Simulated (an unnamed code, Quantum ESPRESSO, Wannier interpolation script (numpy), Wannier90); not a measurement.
# Berry curvature and Hall response of FeCo, part 2 of 4

Wanted: a Wannier model of FeCo with spin–orbit coupling, checked against the run, and its Hall response.

Quantum ESPRESSO and Wannier90; PBEsol, plane waves, spinors with spin–orbit coupling; Wannier interpolation.

So far. Step 2 (Self-consistent run): The run ends ferromagnetic, in the typed pattern.

## (7) Check of the interpolation

Level of this step: PBEsol plane-wave DFT on spinors with spin-orbit coupling, PseudoDojo norm-conserving fully relativistic potentials; Wannier interpolation (Wannier90).

Before any sum the model is held against the path.

w.win

```
(the same file with)
geninterp = true
```

On the command line:

```
> OMP_NUM_THREADS=1 postw90.x w > geninterp.out
```

What it wrote:

```text
[excerpt: banners, tables of k-points and intermediate centres left out]
                                    SYSTEM
                                    ------
                              Lattice Vectors (Ang)
                    a_1     1.416725  -2.007249   0.000000
                    a_2     1.416725   2.007249   0.000000
                    a_3     0.000000   0.000000   3.994520
                   Unit Cell Volume:      22.71859  (Ang^3)
                        Reciprocal-Space Vectors (Ang^-1)
                    b_1     2.217503  -1.565124   0.000000
                    b_2     2.217503   1.565124  -0.000000
                    b_3    -0.000000   0.000000   1.572951
 *----------------------------------------------------------------------------*
 |   Site       Fractional Coordinate          Cartesian Coordinate (Ang)     |
 +----------------------------------------------------------------------------+
 | fe   1   0.50000   0.50000   0.50000   |    1.41673   0.00000   1.99726    |
 | co   1   0.00000   0.00000   0.00000   |    0.00000   0.00000   0.00000    |
 *----------------------------------------------------------------------------*
 *-------------------------------- POSTW90 -----------------------------------*
 |  Number of Wannier Functions               :                36             |
 |  Number of electrons per state             :                 1             |
 |  Scissor shift applied to conduction bands :             0.000             |
 |  Number of valence bands                   :       not defined             |
 |  Fermi energy (eV)                         :             0.000             |
 |  Output verbosity (1=low, 5=high)          :                 1             |
 |  Timing Level (1=low, 5=high)              :                 1             |
[... cut ...]
 *----------------------------------------------------------------------------*
 *------------------------Generic Band Interpolation--------------------------*
 |  Compute Properties at given k-points      :                 T             |
 |  Calculate band gradients                  :                 F             |
 |  Write data into a single file             :                 T             |
 *----------------------------------------------------------------------------*
 *---------------------------------- K-MESH ----------------------------------*
 +----------------------------------------------------------------------------+
 |                    Distance to Nearest-Neighbour Shells                    |
 |                    ------------------------------------                    |
 |          Shell             Distance (Ang^-1)          Multiplicity         |
 |          -----             -----------------          ------------         |
 +----------------------------------------------------------------------------+
 | The b-vectors are chosen automatically                                     |
 | The following shells are used:                       1,  2,  3             |
 +----------------------------------------------------------------------------+
 |                        Shell   # Nearest-Neighbours                        |
 |                        -----   --------------------                        |
 |                          1               2                                 |
 |                          2               4                                 |
 |                          3               2                                 |
 +----------------------------------------------------------------------------+
 | Completeness relation is fully satisfied [Eq. (B1), PRB 56, 12847 (1997)]  |
 +----------------------------------------------------------------------------+
 |                  b_k Vectors (Ang^-1) and Weights (Ang^2)                  |
 |                  ----------------------------------------                  |
 |            No.         b_k(x)      b_k(y)      b_k(z)        w_b           |
 |            ---        --------------------------------     --------        |
 +----------------------------------------------------------------------------+
 |                           b_k Directions (Ang^-1)                          |
 |                           -----------------------                          |
 |            No.           x           y           z                         |
 |            ---        --------------------------------                     |
 +----------------------------------------------------------------------------+
 Reading restart information from file w.chk :
 written on   at 21:24:34 ... done
 *---------------------------------------------------------------------------*
 |                      Generic Band Interpolation routines                  |
 *---------------------------------------------------------------------------*
 |                                All done.                                  |
 *---------------------------------------------------------------------------*
 *===========================================================================*
 *===========================================================================*
 All done: postw90 exiting
```

Wannier model against the run's bands. The electronic bands at the labelled points (eV, zero at the Fermi level; # counts the bands kept):

```
point    #14    #15    #16    #17    #18    #19    #20   #21
    Γ  -1.07  -0.98  -0.79  -0.43  -0.09   0.01   0.37  0.37
    Y  -0.28  -0.17  -0.08   0.73   1.05   1.17   1.72  1.74
   C0  -1.52  -1.06   0.58   0.65   0.81   1.20   1.38  3.22
   Σ0  -1.52  -1.06   0.58   0.65   0.81   1.20   1.38  3.22
    Γ  -1.07  -0.98  -0.79  -0.43  -0.09   0.01   0.37  0.37
    Z  -1.77  -1.61  -1.59  -1.14  -0.84  -0.28  -0.02  0.36
```

The same for DFT:

```
point    #14    #15    #16    #17    #18    #19    #20   #21
    Γ  -1.07  -0.98  -0.79  -0.43  -0.09   0.01   0.37  0.37
    Y  -0.28  -0.17  -0.08   0.73   1.05   1.17   1.72  1.74
   C0  -1.51  -1.06   0.60   0.65   0.81   1.19   1.39  3.26
   Σ0  -1.51  -1.06   0.60   0.65   0.81   1.19   1.39  3.26
    Γ  -1.07  -0.98  -0.79  -0.43  -0.09   0.01   0.37  0.37
    Z  -1.77  -1.61  -1.59  -1.14  -0.84  -0.28  -0.02  0.36
```

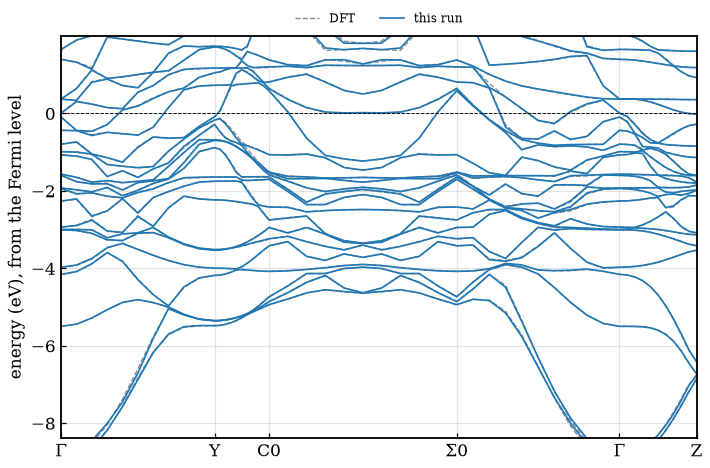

Electronic bands along the path; dashed: DFT.

This step gave:

```
miss along the path near the Fermi energy, r.m.s.  : 0.013 eV
miss along the path near the Fermi energy, largest : 0.1052 eV
```

## (8) Hall conductivity by postw90

postw90 sums the same curvature point by point at zero temperature, here on a coarse mesh as a check of size and sign.

w.win

```
(the same file with)
berry = true
berry_task = ahc
berry_kmesh = 14 14 8
berry_curv_adpt_kmesh = 3
berry_curv_adpt_kmesh_thresh = 50
fermi_energy_min = 17.5838
fermi_energy_max = 19.5838
fermi_energy_step = 0.1
```

On the command line:

```
> OMP_NUM_THREADS=1 mpirun -n 2 postw90.x w > ahc.out
```

What it wrote:

```text
[excerpt: banners, tables of k-points and intermediate centres left out]
                                    SYSTEM
                                    ------
                              Lattice Vectors (Ang)
                    a_1     1.416725  -2.007249   0.000000
                    a_2     1.416725   2.007249   0.000000
                    a_3     0.000000   0.000000   3.994520
                   Unit Cell Volume:      22.71859  (Ang^3)
                        Reciprocal-Space Vectors (Ang^-1)
                    b_1     2.217503  -1.565124   0.000000
                    b_2     2.217503   1.565124  -0.000000
                    b_3    -0.000000   0.000000   1.572951
 *----------------------------------------------------------------------------*
 |   Site       Fractional Coordinate          Cartesian Coordinate (Ang)     |
 +----------------------------------------------------------------------------+
 | fe   1   0.50000   0.50000   0.50000   |    1.41673   0.00000   1.99726    |
 | co   1   0.00000   0.00000   0.00000   |    0.00000   0.00000   0.00000    |
 *----------------------------------------------------------------------------*
 *-------------------------------- POSTW90 -----------------------------------*
 |  Number of Wannier Functions               :                36             |
 |  Number of electrons per state             :                 1             |
 |  Scissor shift applied to conduction bands :             0.000             |
 |  Number of valence bands                   :       not defined             |
 |  Fermi energy     :      21 steps from   17.584 to   19.584 eV             |
 |  Output verbosity (1=low, 5=high)          :                 1             |
 |  Timing Level (1=low, 5=high)              :                 1             |
[... cut ...]
 ==========     0.0000    -0.0000  -380.1152
 Fermi energy (ev):   18.5838
  Points triggering refinement:    0( 0.00%)
 AHC (S/cm)       x          y          z
 ==========     0.0000     0.0000  -665.9901
 Fermi energy (ev):   18.6838
  Points triggering refinement:    0( 0.00%)
 AHC (S/cm)       x          y          z
 ==========     0.0000    -0.0000  -622.3017
 Fermi energy (ev):   18.7838
  Points triggering refinement:    2( 0.13%)
 AHC (S/cm)       x          y          z
 ==========    -0.0000    -0.0000  -319.2137
 Fermi energy (ev):   18.8838
  Points triggering refinement:    4( 0.26%)
 AHC (S/cm)       x          y          z
 ==========     0.0000    -0.0000  -410.3766
 Fermi energy (ev):   18.9838
  Points triggering refinement:    2( 0.13%)
 AHC (S/cm)       x          y          z
 ==========    -0.0000    -0.0000  -172.3079
 Fermi energy (ev):   19.0838
  Points triggering refinement:    0( 0.00%)
 AHC (S/cm)       x          y          z
 ==========    -0.0000     0.0000   -33.0555
 Fermi energy (ev):   19.1838
  Points triggering refinement:    0( 0.00%)
 AHC (S/cm)       x          y          z
 ==========    -0.0000     0.0000  -114.0118
 Fermi energy (ev):   19.2838
  Points triggering refinement:   14( 0.89%)
 AHC (S/cm)       x          y          z
 ==========     0.0000     0.0000  -345.0075
 Fermi energy (ev):   19.3838
  Points triggering refinement:    0( 0.00%)
 AHC (S/cm)       x          y          z
 ==========    -0.0000    -0.0000  -108.9383
 Fermi energy (ev):   19.4838
  Points triggering refinement:    0( 0.00%)
 AHC (S/cm)       x          y          z
 ==========     0.0000    -0.0000    59.7094
 Fermi energy (ev):   19.5838
  Points triggering refinement:    8( 0.51%)
 AHC (S/cm)       x          y          z
 ==========     0.0000     0.0000  -183.6255
 *===========================================================================*
 *===========================================================================*
 All done: postw90 exiting
```

T = 0 K, mesh [14, 14, 8]. Anomalous Hall conductivity, xy against shift of the Fermi energy, zero at the Fermi energy typed for the model:

```
shift of the Fermi energy (eV)  anomalous Hall conductivity, xy (S/cm)
                        -1.000                                    -403
                        -0.900                                    -292
                        -0.800                                    -448
                        -0.700                                    -458
                        -0.600                                    -888
                        -0.500                                    -474
                        -0.400                                    -558
                        -0.300                                    -509
                        -0.200                                    -349
                        -0.100                                    -380
                         0.000                                    -666
                         0.100                                    -622
                         0.200                                    -319
                         0.300                                    -410
                         0.400                                    -172
                         0.500                                   -33.1
                         0.600                                    -114
                         0.700                                    -345
                         0.800                                    -109
                         0.900                                    59.7
                         1.000                                    -184
```

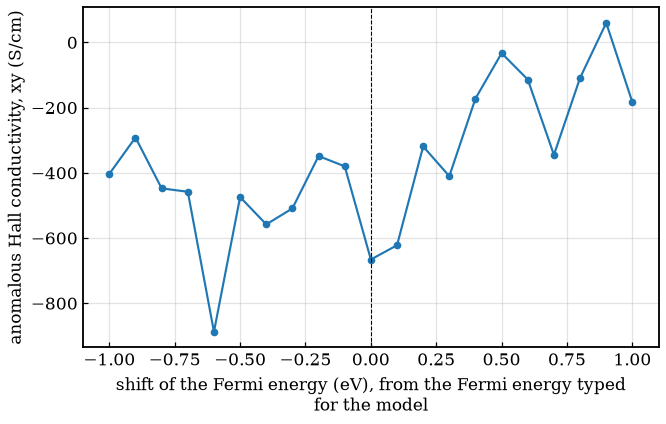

Anomalous Hall conductivity, xy, plotted against shift of the Fermi energy.

The scan is centred on the Fermi energy typed for the model. At zero temperature and on this coarse mesh it is a rough check: at zero shift it gives (0, 0, -666) S/cm, and the dense sum at 300 K, made further on, gives (0, 0, -835) at a Fermi energy moved by -32 meV.

(Part 2 of 4 ends here.)

[Logs and program files are shortened in this print: banners, set-up blocks, solver, clock and traceback lines can be left out without a mark of their own.]

[Logs are printed without paths, hosts, clocks, repeated set-up lines and the standing remarks that a program may print on its own settings, such as how far it seeks lower states.]

[Hosts, paths, dates, database ids (printed as entryN), source tags and the programs' standing remarks are cut or masked in the printed files.]

[Where a cell is said to come from a database of computed structures, the database is the Materials Project.]

[Lattice constants of own cells that a recipe calls measured were typed without a cited source.]

[This study's Quantum ESPRESSO runs used version 7.5.]
